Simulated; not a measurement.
## Single-point calculation of C3H3NSZn

The run: single-point calculation of C3H3NSZn, SMILES S=CN1C=[C]1[ZnH]. Method and program: RKS PBE0-d3bjatm/def2-SVPD.

The geometry comes from this level: PBE0-D4/def2-TZVP.

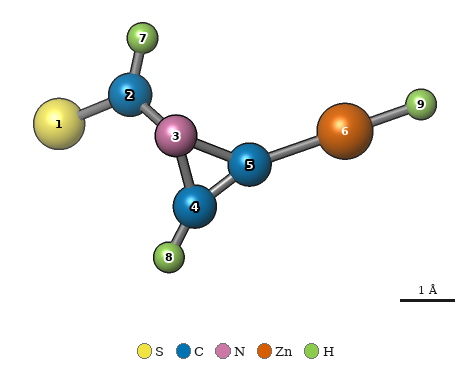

Figure 1. The input geometry (ball-and-stick view, seen on its broad side; atoms are numbered from 1 in the order of the input). Sticks mark near contacts. Bond lengths as drawn: C–C 1.29 Å, C–H 1.08 to 1.09 Å, C–N 1.36 to 1.54 Å, C–S 1.63 Å, C–Zn 1.91 Å and H–Zn 1.53 Å.

Input
```yaml
crystal:
  periodic: [false, false, false]
  atoms:
    - {symbol: S, position_ang: [1.079118, -2.440137, -1.301294]}
    - {symbol: C, position_ang: [1.228185, -1.158751, -0.306504]}
    - {symbol: N, position_ang: [0.697699, 0.069400, -0.533223]}
    - {symbol: C, position_ang: [-0.561957, 0.284287, -1.149428]}
    - {symbol: C, position_ang: [-0.558442, 0.710824, 0.073230]}
    - {symbol: Zn, position_ang: [-1.133390, 1.497391, 1.712989]}
    - {symbol: H, position_ang: [1.862884, -1.189750, 0.581404]}
    - {symbol: H, position_ang: [-1.022769, 0.103668, -2.104397]}
    - {symbol: H, position_ang: [-1.591339, 2.123078, 3.027223]}
basis:
  gaussian: {orbitals: def2-SVPD}
hamiltonian: {xc: {name: PBE0}, dispersion: d3bjatm}
```

Hardware: 4 threads of Arm Neoverse V1, 23 GiB of memory available, shared host.

Command:
```bash
dft run in.yaml --threads 4 --pin off --events-out ev --progress --plain --max-ram 10444MiB
```

Output
```
Functional definition: PBE0
  name "PBE0"
  cite "Adamo & Barone, J. Chem. Phys. 110, 6158 (1999) doi:10.1063/1.478522"
  cite "Perdew, Burke & Ernzerhof, Phys. Rev. Lett. 77, 3865 (1996) doi:10.1103/PhysRevLett.77.3865"
  parent pbe
  parameter a = 0.25
  parameter kappa = 0.804
  parameter beta = 0.06672455060314922
  exchange = (1 - a)*pbe_x(kappa = kappa, mu = beta*pi^2/3) + a*exact_x
  correlation = pbe_c(beta = beta)
1580 factors; their error is unknown
mean field evaluation 1: about -63865.5839 eV, gradient 5.3e1 eV
mean field evaluation 2: about -63852.3893 eV, gradient 9.1e1 eV
mean field evaluation 4: about -63871.2343 eV, gradient 7.7e0 eV
mean field evaluation 8: about -63871.3493 eV, gradient 2.1e-1 eV
mean field evaluation 16: about -63871.5690 eV, gradient 3.1e-4 eV
mean field -63871.56896299 eV, -2347.2368656855 hartree, gradient 3.8e-5 eV, S^2 0.000000; 0 other end points of the search recorded, 0 dependent functions left out
reference -63871.56901421 eV, -2347.2368675677 hartree; 37, 37 occupied and 128, 128 virtual orbitals, 1580 factors
Total energy: -63871.78346583 eV, -2347.2447485196 hartree
```

Results in brief

```json
{"quantity": "outcome", "value": "converged"}
{"quantity": "total energy", "value": "−63871.7835 eV"}
{"quantity": "mean-field energy", "value": "−63871.5690 eV"}
{"quantity": "dispersion energy", "value": "−0.2145 eV"}
{"quantity": "SCF solution under orbital rotations", "value": "stable"}
{"quantity": "wall time", "value": "2.4 s (CPU time 9 s)"}
{"quantity": "peak memory", "value": "0.37 GiB"}
```
